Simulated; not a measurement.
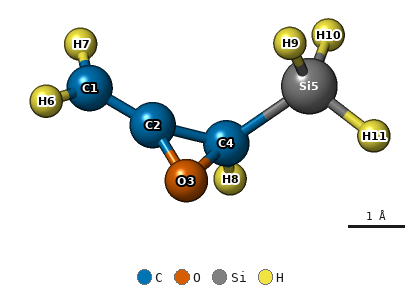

Figure 1. The starting structure (ball-and-stick view, seen on its broad side; atoms are numbered from 1 in the order of the input).

## Run report: C3H6OSi, molecular dynamics (part 1 of 2)

- system: C3H6OSi, SMILES C=C1OC1[SiH3]
- method: RKS revPBE-d3bj/6-31G*

The geometry comes from this level: PBE0-D4/def2-TZVP. Figures and captions count atoms from 1; the log counts them from 0 in places.

**The program's output**
```
Functional definition: revPBE
  name "revPBE"
  cite "Zhang & Yang, Phys. Rev. Lett. 80, 890 (1998) doi:10.1103/PhysRevLett.80.890"
  cite "Perdew, Burke & Ernzerhof, Phys. Rev. Lett. 77, 3865 (1996) doi:10.1103/PhysRevLett.77.3865"
  parameter kappa = 1.245
  parameter beta = 0.06672455060314922
  exchange = pbe_x(kappa = kappa, mu = beta*pi^2/3)
  correlation = pbe_c(beta = beta)
1098 factors; their error is unknown
mean field evaluation 1: about -13121.9271 eV, gradient 4.7e1 eV
mean field evaluation 2: about -13118.5093 eV, gradient 5.8e1 eV
mean field evaluation 4: about -13127.3593 eV, gradient 5.7e0 eV
mean field evaluation 8: about -13127.4419 eV, gradient 1.1e-1 eV
mean field evaluation 16: about -13127.3461 eV, gradient 1.6e-4 eV
mean field -13127.34606851 eV, -482.4210699830 hartree, gradient 2.1e-5 eV, S^2 0.000000; 0 other end points of the search recorded, 0 dependent functions left out
the calculation of the forces begins
reference -13127.34610764 eV, -482.4210714210 hartree; 23, 23 occupied and 68, 68 virtual orbitals, 1098 factors
md step     0: t =     0.00 fs  T =   300.0 K  F+E_penalty+E_count = -13127.89596271 eV  E_kin = 0.349002 eV  conserved = -13127.54696071 eV  (29 SCF iters)
these checks for a lower state are left out or cut short: starts, cluster_reference, orbital_swaps, neighbouring_geometries, increment
1098 factors; their error is unknown
mean field -13127.34695174 eV, -482.4211024410 hartree, gradient 1.4e-5 eV, S^2 0.000000; 0 other end points of the search recorded, 0 dependent functions left out
the calculation of the forces begins
reference -13127.34699093 eV, -482.4211038813 hartree; 23, 23 occupied and 68, 68 virtual orbitals, 1098 factors
md step     1: t =     0.50 fs  T =   300.5 K  F+E_penalty+E_count = -13127.89646502 eV  E_kin = 0.349530 eV  conserved = -13127.54693459 eV  (33 SCF iters)
[... from here on the SCF iterations and repeated set-up lines of each step are left out, up to the last step ...]
md step     2: t =     1.00 fs  T =   285.3 K  F+E_penalty+E_count = -13127.87855033 eV  E_kin = 0.331925 eV  conserved = -13127.54662522 eV  (33 SCF iters)
md step     3: t =     1.50 fs  T =   258.4 K  F+E_penalty+E_count = -13127.84679003 eV  E_kin = 0.300637 eV  conserved = -13127.54615347 eV  (33 SCF iters)
md step     4: t =     2.00 fs  T =   225.9 K  F+E_penalty+E_count = -13127.80841700 eV  E_kin = 0.262767 eV  conserved = -13127.54565045 eV  (34 SCF iters)
md step     5: t =     2.50 fs  T =   194.3 K  F+E_penalty+E_count = -13127.77126447 eV  E_kin = 0.226038 eV  conserved = -13127.54522673 eV  (34 SCF iters)
md step     6: t =     3.00 fs  T =   169.4 K  F+E_penalty+E_count = -13127.74199378 eV  E_kin = 0.197035 eV  conserved = -13127.54495845 eV  (33 SCF iters)
md step     7: t =     3.50 fs  T =   154.7 K  F+E_penalty+E_count = -13127.72485097 eV  E_kin = 0.179968 eV  conserved = -13127.54488345 eV  (33 SCF iters)
md step     8: t =     4.00 fs  T =   151.3 K  F+E_penalty+E_count = -13127.72102387 eV  E_kin = 0.176018 eV  conserved = -13127.54500562 eV  (33 SCF iters)
md step     9: t =     4.50 fs  T =   157.6 K  F+E_penalty+E_count = -13127.72858696 eV  E_kin = 0.183294 eV  conserved = -13127.54529254 eV  (34 SCF iters)
md step    10: t =     5.00 fs  T =   169.6 K  F+E_penalty+E_count = -13127.74303450 eV  E_kin = 0.197357 eV  conserved = -13127.54567754 eV  (33 SCF iters)
md step    11: t =     5.50 fs  T =   182.5 K  F+E_penalty+E_count = -13127.75838241 eV  E_kin = 0.212322 eV  conserved = -13127.54606017 eV  (33 SCF iters)
md step    12: t =     6.00 fs  T =   191.2 K  F+E_penalty+E_count = -13127.76878266 eV  E_kin = 0.222463 eV  conserved = -13127.54632014 eV  (33 SCF iters)
md step    13: t =     6.50 fs  T =   192.6 K  F+E_penalty+E_count = -13127.77040273 eV  E_kin = 0.224050 eV  conserved = -13127.54635296 eV  (33 SCF iters)
md step    14: t =     7.00 fs  T =   186.4 K  F+E_penalty+E_count = -13127.76299352 eV  E_kin = 0.216868 eV  conserved = -13127.54612546 eV  (33 SCF iters)
md step    15: t =     7.50 fs  T =   175.8 K  F+E_penalty+E_count = -13127.75028822 eV  E_kin = 0.204560 eV  conserved = -13127.54572805 eV  (33 SCF iters)
md step    16: t =     8.00 fs  T =   166.1 K  F+E_penalty+E_count = -13127.73853809 eV  E_kin = 0.193179 eV  conserved = -13127.54535886 eV  (34 SCF iters)
md step    17: t =     8.50 fs  T =   161.8 K  F+E_penalty+E_count = -13127.73347830 eV  E_kin = 0.188259 eV  conserved = -13127.54521976 eV  (30 SCF iters)
md step    18: t =     9.00 fs  T =   165.0 K  F+E_penalty+E_count = -13127.73730045 eV  E_kin = 0.191918 eV  conserved = -13127.54538265 eV  (34 SCF iters)
md step    19: t =     9.50 fs  T =   173.5 K  F+E_penalty+E_count = -13127.74757143 eV  E_kin = 0.201829 eV  conserved = -13127.54574276 eV  (33 SCF iters)
md step    20: t =    10.00 fs  T =   182.8 K  F+E_penalty+E_count = -13127.75877103 eV  E_kin = 0.212671 eV  conserved = -13127.54610045 eV  (33 SCF iters)
md step    21: t =    10.50 fs  T =   188.2 K  F+E_penalty+E_count = -13127.76528330 eV  E_kin = 0.218993 eV  conserved = -13127.54629018 eV  (33 SCF iters)
md step    22: t =    11.00 fs  T =   187.1 K  F+E_penalty+E_count = -13127.76395430 eV  E_kin = 0.217699 eV  conserved = -13127.54625548 eV  (33 SCF iters)
md step    23: t =    11.50 fs  T =   179.7 K  F+E_penalty+E_count = -13127.75505549 eV  E_kin = 0.209013 eV  conserved = -13127.54604285 eV  (33 SCF iters)
md step    24: t =    12.00 fs  T =   168.4 K  F+E_penalty+E_count = -13127.74166657 eV  E_kin = 0.195914 eV  conserved = -13127.54575245 eV  (33 SCF iters)
md step    25: t =    12.50 fs  T =   157.0 K  F+E_penalty+E_count = -13127.72818180 eV  E_kin = 0.182696 eV  conserved = -13127.54548611 eV  (33 SCF iters)
md step    26: t =    13.00 fs  T =   149.1 K  F+E_penalty+E_count = -13127.71872162 eV  E_kin = 0.173404 eV  conserved = -13127.54531723 eV  (33 SCF iters)
md step    27: t =    13.50 fs  T =   146.7 K  F+E_penalty+E_count = -13127.71595492 eV  E_kin = 0.170676 eV  conserved = -13127.54527889 eV  (33 SCF iters)
md step    28: t =    14.00 fs  T =   150.6 K  F+E_penalty+E_count = -13127.72052491 eV  E_kin = 0.175154 eV  conserved = -13127.54537087 eV  (34 SCF iters)
md step    29: t =    14.50 fs  T =   159.4 K  F+E_penalty+E_count = -13127.73101938 eV  E_kin = 0.185451 eV  conserved = -13127.54556819 eV  (33 SCF iters)
these checks for a lower state are left out or cut short: starts, cluster_reference, orbital_swaps, neighbouring_geometries, increment
1098 factors; their error is unknown
mean field -13127.20422634 eV, -482.4158573794 hartree, gradient 1.2e-5 eV, S^2 0.000000; 0 other end points of the search recorded, 0 dependent functions left out
the calculation of the forces begins
reference -13127.20426610 eV, -482.4158588407 hartree; 23, 23 occupied and 68, 68 virtual orbitals, 1098 factors
1098 factors; their error is unknown
mean field evaluation 256: about -13127.2276 eV, gradient 5.7e0 eV
mean field -13127.20422634 eV, -482.4158573794 hartree, gradient 2.6e-5 eV, S^2 0.000000; 1 other end points of the search recorded, 0 dependent functions left out
the calculation of the forces begins
reference -13127.20426610 eV, -482.4158588407 hartree; 23, 23 occupied and 68, 68 virtual orbitals, 1098 factors
md step    30: t =    15.00 fs  T =   170.6 K  F+E_penalty+E_count = -13127.74434099 eV  E_kin = 0.198509 eV  conserved = -13127.54583192 eV  (30 SCF iters)
```

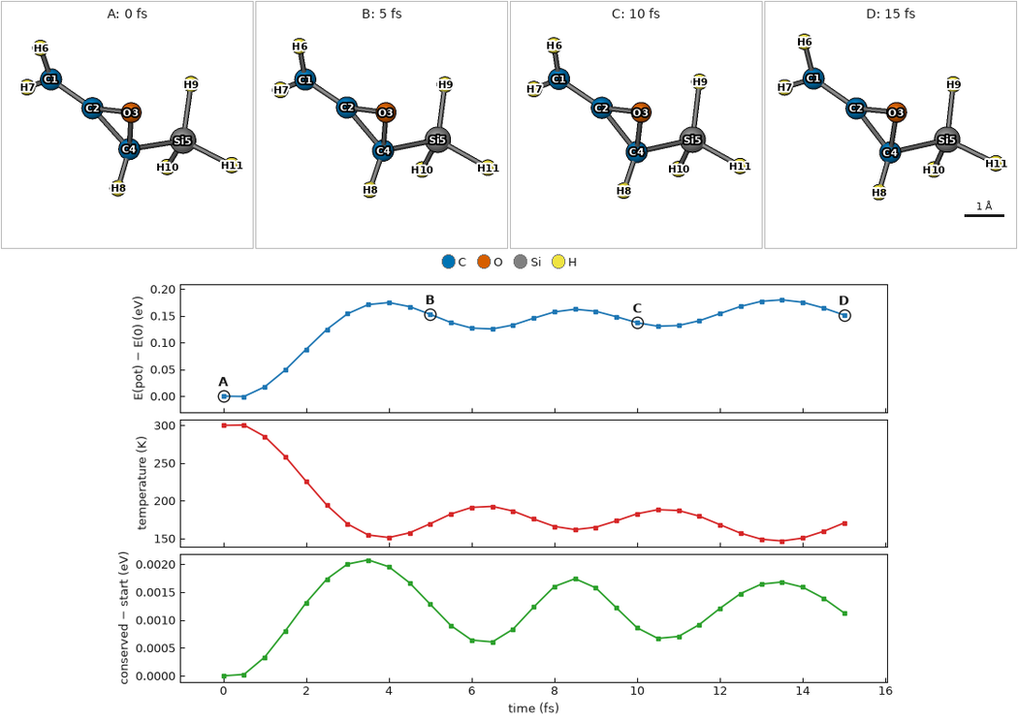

Figure 2. Frames of the molecular dynamics (ball-and-stick, seen at a tilt) above the curves, on which the letters mark them. The trajectory kept here has 31 frames over 15 fs. The temperature starts at 300 K, ranges from 147 to 300 K and averages 168 K over the second half. The potential energy ends 0.152 eV above its first value. The conserved quantity stays within 0.0021 eV. After an unweighted best fit of the last frame on the first, the root-mean-square displacement is 0.10 Å.

```
Total energy: -13127.74438075 eV, -482.4357076880 hartree
Atom 0 at    -1.153638     1.833379    -0.464814 Å, force     0.261724     0.611669    -0.182935 eV/Å
Atom 1 at    -0.906698     0.528407    -0.195013 Å, force    -0.827423     0.942373    -0.204695 eV/Å
Atom 2 at    -1.394921    -0.466313     0.629140 Å, force     0.575790     0.260819    -0.736101 eV/Å
Atom 3 at    -0.251860    -0.742634    -0.436638 Å, force     0.032086     0.039591     1.050263 eV/Å
Atom 4 at     1.372839    -1.063322     0.555597 Å, force    -0.252516    -0.249893    -0.998190 eV/Å
Atom 5 at    -1.847344     2.487767     0.139838 Å, force     0.504686    -0.973187    -0.480449 eV/Å
Atom 6 at    -0.623597     2.387778    -1.303247 Å, force    -0.391100    -0.893213     0.957738 eV/Å
Atom 7 at    -0.569791    -1.385088    -1.282635 Å, force     0.025370     0.188866     0.283066 eV/Å
Atom 8 at     1.665225    -0.034868     1.571586 Å, force    -0.202271     0.250310     0.274578 eV/Å
Atom 9 at     2.454553    -1.030324    -0.455902 Å, force     0.393950     0.053405    -0.241428 eV/Å
Atom 10 at     1.378052    -2.441430     1.100306 Å, force    -0.120295    -0.230739     0.278153 eV/Å
Dipole moment:     0.197525    -0.020402    -0.193631 e Å
```

**Trajectory as extended XYZ (Å, eV, eV/Å), 31 frames, from step=0 to step=30**
```
11
Properties=species:S:1:pos:R:3:forces:R:3 step=0 time_fs=0.0 energy=-13127.89596 temperature=300.0
C    -1.1379    1.8040   -0.4622   -0.1192   0.7927  -0.1789
C    -0.9225    0.5346   -0.1985    0.2352   0.1950  -0.2662
O    -1.4006   -0.4429    0.5859   -0.9586  -0.6598   1.0863
C    -0.2582   -0.7298   -0.3273    0.5707  -0.4226  -0.3854
Si    1.3807   -1.0673    0.5294    0.1072  -0.0448   0.0298
H    -1.9245    2.3496    0.0420   -0.2660   0.2357   0.1558
H    -0.5267    2.3100   -1.1955    0.1936   0.2315  -0.2619
H    -0.5553   -1.3526   -1.1708   -0.0615  -0.2652  -0.3222
H     1.5435   -0.0935    1.6342    0.0414   0.1622   0.1935
H     2.4705   -0.9122   -0.4692    0.2285   0.0274  -0.1643
H     1.3963   -2.4570    1.0527    0.0286  -0.2522   0.1135
11
Properties=species:S:1:pos:R:3:forces:R:3 step=1 time_fs=0.5 energy=-13127.89646 temperature=300.5
C    -1.1380    1.8026   -0.4623   -0.0606   1.2862  -0.3930
C    -0.9238    0.5365   -0.1967    0.3824  -0.1247  -0.2962
O    -1.3991   -0.4425    0.5859   -0.9560  -0.6781   1.0958
C    -0.2579   -0.7314   -0.3313    0.5013  -0.2698  -0.3176
Si    1.3797   -1.0662    0.5313    0.2386  -0.3528  -0.2676
H    -1.9272    2.3440    0.0587   -0.0525   0.1681  -0.0283
H    -0.5189    2.3100   -1.2108   -0.1437   0.0197   0.1294
H    -0.5589   -1.3494   -1.1764   -0.0511  -0.2811  -0.3165
H     1.5525   -0.0959    1.6231    0.0446   0.2870   0.3500
H     2.4771   -0.9168   -0.4776    0.0763   0.0102  -0.0250
H     1.3972   -2.4687    1.0509    0.0206  -0.0646   0.0689
11
Properties=species:S:1:pos:R:3:forces:R:3 step=2 time_fs=1.0 energy=-13127.87855 temperature=285.3
C    -1.1381    1.8014   -0.4625   -0.0320   1.7294  -0.5621
C    -0.9251    0.5384   -0.1951    0.5199  -0.4338  -0.3237
O    -1.3979   -0.4422    0.5860   -0.9438  -0.6898   1.0938
C    -0.2575   -0.7330   -0.3353    0.4189  -0.1347  -0.2692
Si    1.3788   -1.0653    0.5333    0.3634  -0.6508  -0.5510
H    -1.9300    2.3388    0.0754    0.1563   0.1018  -0.2150
H    -0.5115    2.3099   -1.2259   -0.4422  -0.1611   0.4812
H    -0.5628   -1.3468   -1.1828   -0.0318  -0.2779  -0.2850
H     1.5616   -0.0975    1.6130    0.0486   0.4032   0.4942
H     2.4840   -0.9213   -0.4859   -0.0698  -0.0048   0.1095
H     1.3981   -2.4805    1.0493    0.0126   0.1187   0.0272
11
Properties=species:S:1:pos:R:3:forces:R:3 step=3 time_fs=1.5 energy=-13127.84679 temperature=258.4
C    -1.1382    1.8006   -0.4628   -0.0303   2.0912  -0.6770
C    -0.9263    0.5402   -0.1934    0.6441  -0.7193  -0.3502
O    -1.3968   -0.4421    0.5863   -0.9231  -0.6951   1.0809
C    -0.2570   -0.7346   -0.3395    0.3263  -0.0189  -0.2394
Si    1.3779   -1.0643    0.5351    0.4775  -0.9235  -0.8076
H    -1.9324    2.3339    0.0916    0.3437   0.0466  -0.3917
H    -0.5052    2.3095   -1.2398   -0.6860  -0.2998   0.7732
H    -0.5666   -1.3449   -1.1899   -0.0042  -0.2569  -0.2296
H     1.5708   -0.0982    1.6040    0.0515   0.5023   0.6167
H     2.4906   -0.9259   -0.4941   -0.2040  -0.0168   0.2337
H     1.3991   -2.4921    1.0477    0.0045   0.2904  -0.0091
11
Properties=species:S:1:pos:R:3:forces:R:3 step=4 time_fs=2.0 energy=-13127.80842 temperature=225.9
C    -1.1383    1.8001   -0.4633   -0.0483   2.3518  -0.7361
C    -0.9273    0.5418   -0.1919    0.7519  -0.9696  -0.3773
O    -1.3958   -0.4420    0.5868   -0.8949  -0.6943   1.0582
C    -0.2564   -0.7362   -0.3437    0.2270   0.0785  -0.2249
Si    1.3770   -1.0635    0.5369    0.5792  -1.1572  -1.0264
H    -1.9341    2.3291    0.1068    0.4977   0.0094  -0.5482
H    -0.5005    2.3084   -1.2519   -0.8683  -0.3921   0.9952
H    -0.5705   -1.3436   -1.1975    0.0302  -0.2216  -0.1547
H     1.5802   -0.0978    1.5964    0.0513   0.5760   0.7088
H     2.4967   -0.9305   -0.5016   -0.3224  -0.0256   0.3439
H     1.4000   -2.5029    1.0461   -0.0035   0.4448  -0.0386
11
Properties=species:S:1:pos:R:3:forces:R:3 step=5 time_fs=2.5 energy=-13127.77126 temperature=194.3
C    -1.1385    1.8002   -0.4639   -0.0786   2.4999  -0.7421
C    -0.9282    0.5432   -0.1904    0.8411  -1.1752  -0.4064
O    -1.3949   -0.4421    0.5874   -0.8602  -0.6878   1.0266
C    -0.2558   -0.7379   -0.3479    0.1251   0.1598  -0.2209
Si    1.3762   -1.0627    0.5387    0.6679  -1.3412  -1.1985
H    -1.9345    2.3243    0.1207    0.6107  -0.0059  -0.6768
H    -0.4978    2.3063   -1.2616   -0.9873  -0.4377   1.1434
H    -0.5744   -1.3428   -1.2054    0.0690  -0.1765  -0.0661
H     1.5897   -0.0959    1.5906    0.0457   0.6176   0.7634
H     2.5021   -0.9351   -0.5084   -0.4222  -0.0311   0.4375
H     1.4010   -2.5127    1.0444   -0.0113   0.5781  -0.0603
11
Properties=species:S:1:pos:R:3:forces:R:3 step=6 time_fs=3.0 energy=-13127.74199 temperature=169.4
C    -1.1386    1.8007   -0.4647   -0.1155   2.5301  -0.6983
C    -0.9289    0.5444   -0.1890    0.9103  -1.3296  -0.4384
O    -1.3942   -0.4423    0.5882   -0.8201  -0.6760   0.9872
C    -0.2552   -0.7395   -0.3521    0.0247   0.2284  -0.2211
Si    1.3754   -1.0621    0.5403    0.7441  -1.4681  -1.3188
H    -1.9335    2.3195    0.1330    0.6785   0.0027  -0.7722
H    -0.4976    2.3032   -1.2686   -1.0438  -0.4379   1.2167
H    -0.5780   -1.3425   -1.2136    0.1096  -0.1264   0.0289
H     1.5993   -0.0925    1.5866    0.0330   0.6226   0.7767
H     2.5065   -0.9399   -0.5140   -0.5020  -0.0333   0.5132
H     1.4020   -2.5211    1.0425   -0.0189   0.6874  -0.0737
11
Properties=species:S:1:pos:R:3:forces:R:3 step=7 time_fs=3.5 energy=-13127.72485 temperature=154.7
C    -1.1388    1.8018   -0.4656   -0.1560   2.4414  -0.6073
C    -0.9294    0.5454   -0.1877    0.9589  -1.4289  -0.4742
O    -1.3936   -0.4425    0.5891   -0.7756  -0.6595   0.9409
C    -0.2546   -0.7410   -0.3565   -0.0700   0.2879  -0.2191
Si    1.3747   -1.0615    0.5418    0.8081  -1.5347  -1.3862
H    -1.9308    2.3147    0.1435    0.6995   0.0355  -0.8309
H    -0.4998    2.2990   -1.2726   -1.0384  -0.3940   1.2143
H    -0.5814   -1.3425   -1.2216    0.1490  -0.0765   0.1231
H     1.6089   -0.0877    1.5845    0.0118   0.5900   0.7482
H     2.5097   -0.9447   -0.5185   -0.5610  -0.0326   0.5700
H     1.4028   -2.5279    1.0405   -0.0262   0.7713  -0.0788
11
Properties=species:S:1:pos:R:3:forces:R:3 step=8 time_fs=4.0 energy=-13127.72102 temperature=151.3
C    -1.1390    1.8034   -0.4666   -0.2001   2.2362  -0.4698
C    -0.9298    0.5460   -0.1864    0.9868  -1.4724  -0.5138
O    -1.3931   -0.4429    0.5902   -0.7274  -0.6388   0.8887
C    -0.2540   -0.7425   -0.3608   -0.1554   0.3419  -0.2092
Si    1.3741   -1.0612    0.5432    0.8600  -1.5420  -1.4033
H    -1.9265    2.3100    0.1519    0.6737   0.0917  -0.8506
H    -0.5045    2.2939   -1.2738   -0.9714  -0.3073   1.1350
H    -0.5844   -1.3426   -1.2294    0.1843  -0.0311   0.2097
H     1.6186   -0.0815    1.5841   -0.0180   0.5219   0.6811
H     2.5115   -0.9496   -0.5216   -0.5992  -0.0291   0.6078
H     1.4037   -2.5328    1.0383   -0.0333   0.8289  -0.0756
11
Properties=species:S:1:pos:R:3:forces:R:3 step=9 time_fs=4.5 energy=-13127.72859 temperature=157.6
C    -1.1392    1.8054   -0.4677   -0.2497   1.9201  -0.2861
C    -0.9299    0.5464   -0.1853    0.9947  -1.4624  -0.5569
O    -1.3928   -0.4433    0.5914   -0.6764  -0.6144   0.8314
C    -0.2534   -0.7439   -0.3652   -0.2285   0.3934  -0.1861
Si    1.3736   -1.0609    0.5444    0.8991  -1.4942  -1.3761
H    -1.9206    2.3055    0.1584    0.6027   0.1697  -0.8302
H    -0.5115    2.2881   -1.2722   -0.8428  -0.1786   0.9772
H    -0.5870   -1.3429   -1.2367    0.2132   0.0061   0.2829
H     1.6283   -0.0740    1.5854   -0.0558   0.4238   0.5819
H     2.5119   -0.9545   -0.5232   -0.6164  -0.0231   0.6265
H     1.4044   -2.5357    1.0359   -0.0400   0.8596  -0.0644
11
Properties=species:S:1:pos:R:3:forces:R:3 step=10 time_fs=5.0 energy=-13127.74303 temperature=169.6
C    -1.1395    1.8077   -0.4689   -0.3074   1.5028  -0.0571
C    -0.9299    0.5464   -0.1843    0.9838  -1.4035  -0.6025
O    -1.3925   -0.4439    0.5928   -0.6231  -0.5868   0.7697
C    -0.2528   -0.7452   -0.3696   -0.2870   0.4447  -0.1460
Si    1.3731   -1.0608    0.5456    0.9241  -1.3982  -1.3129
H    -1.9132    2.3014    0.1628    0.4892   0.2670  -0.7699
H    -0.5206    2.2818   -1.2683   -0.6538  -0.0100   0.7408
H    -0.5891   -1.3431   -1.2433    0.2337   0.0324   0.3382
H     1.6378   -0.0655    1.5881   -0.1002   0.3030   0.4588
H     2.5108   -0.9596   -0.5234   -0.6129  -0.0149   0.6261
H     1.4051   -2.5366    1.0333   -0.0465   0.8634  -0.0454
```

Run time: the run behind this (11 atoms in its input) took 14 s on 4 threads of Intel Xeon 6975P-C. Launch command: `dft run in.yaml --threads 4 --pin off --events-out ev --progress --plain --max-ram 10444MiB`. The host was shared with other jobs. The program was a development build.
